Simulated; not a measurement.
C2H6N (charge −1): single-point calculation

System: C2H6N, charge −1.
Method: RKS wB97M-V/def2-TZVPPD.

The geometry comes from this level: PBE0-D4/def2-TZVPD.

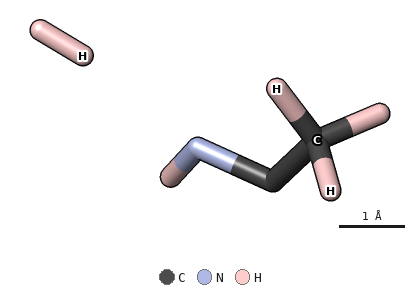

**Figure 1.** The structure as given in the input (stick view, seen at a tilt).

**The input**
```yaml
crystal:
  periodic: [false, false, false]
  atoms:
    - {symbol: C, position_ang: [-0.568152, 0.755086, -1.088087]}
    - {symbol: C, position_ang: [-0.055269, -0.664141, -0.877429]}
    - {symbol: N, position_ang: [0.058218, -0.944408, 0.378492]}
    - {symbol: H, position_ang: [-1.492289, 0.729216, -1.680231]}
    - {symbol: H, position_ang: [0.155765, 1.322752, -1.687398]}
    - {symbol: H, position_ang: [-0.758622, 1.295927, -0.137907]}
    - {symbol: H, position_ang: [-0.055341, -0.548497, 2.641569]}
    - {symbol: H, position_ang: [-0.034763, -0.577049, 3.405614]}
    - {symbol: H, position_ang: [0.404375, -1.902600, 0.477300]}
basis:
  gaussian: {orbitals: "def2-TZVPPD.json"}
total_charge: -1
hamiltonian: {xc: {name: wB97M-V}}
```

Hardware: 2 threads of Arm Neoverse V2, 23 GiB of memory available, shared host.

Command:
```bash
dft run in.yaml --threads 2 --pin off --events-out ev --progress --plain --max-ram 4352MiB
```

**What the program printed**
```
Functional definition: wB97M-V
  name "wB97M-V"
  cite "Mardirossian & Head-Gordon, J. Chem. Phys. 144, 214110 (2016) doi:10.1063/1.4952647"
  cite "Becke, J. Chem. Phys. 107, 8554 (1997) doi:10.1063/1.475007"
  cite "Vydrov & Van Voorhis, J. Chem. Phys. 133, 244103 (2010) doi:10.1063/1.3521275"
  # Of w^i u^j: cxij and so on, Table III.
  parameter omega = 0.3/bohr
  parameter cx = 0.15
  parameter cx01 = 1.007
  parameter cx10 = 0.259
  parameter css00 = 0.443
  parameter css04 = -1.437
  parameter css10 = -4.535
  parameter css20 = -3.390
  parameter css43 = 4.278
  parameter cos00 = 1.000
  parameter cos10 = 1.358
  parameter cos20 = 2.924
  parameter cos21 = -8.812
  parameter cos60 = -1.390
  parameter cos61 = 9.142
  parameter b = 6.0
  parameter c = 0.01
  gx(w, u) = 1 - cx + cx01*u + cx10*w
  gss(w, u) = css00 + css04*u^4 + css10*w + css20*w^2 + css43*w^4*u^3
  gos(w, u) = cos00 + cos10*w + (cos20 + cos21*u)*w^2 + (cos60 + cos61*u)*w^6
  exchange = spin_sum(e_x_unif_sr(omega)*gx(b97_w, b97_u_x)) + cx*exact_x_sr(omega) + exact_x_lr(omega)
  correlation = spin_sum(e_c_pw_mod_same_spin*gss(b97_w, b97_u_same))
      + integral(e_c_pw_mod_opposite_spin*gos(b97_w_opposite, b97_u_opposite)) + vv10(b, c)
881 factors; their error is unknown
289 factors; integrals over basis functions are off by at most 3.1e-5 eV
mean field evaluation 1: about -3657.3783 eV, gradient 2.5e1 eV
mean field evaluation 2: about -3657.9834 eV, gradient 2.1e1 eV
mean field evaluation 4: about -3658.9411 eV, gradient 1.9e0 eV
mean field evaluation 8: about -3658.9604 eV, gradient 1.7e-1 eV
mean field evaluation 16: about -3658.9410 eV, gradient 3.2e-4 eV
mean field -3658.94100503 eV, -134.4636018155 hartree, gradient 6.6e-5 eV, S^2 0.000000; 0 other end points of the search recorded, 0 dependent functions left out
reference -3658.94106557 eV, -134.4636040404 hartree; 13, 13 occupied and 200, 200 virtual orbitals, 881 factors
Total energy: -3658.94106557 eV, -134.4636040404 hartree
```

**Summary**

```csv
quantity,value
outcome,converged
total energy,−3658.9411 eV
SCF solution under orbital rotations,stable
wall time,7.5 s (CPU time 14 s)
peak memory,0.49 GiB
```
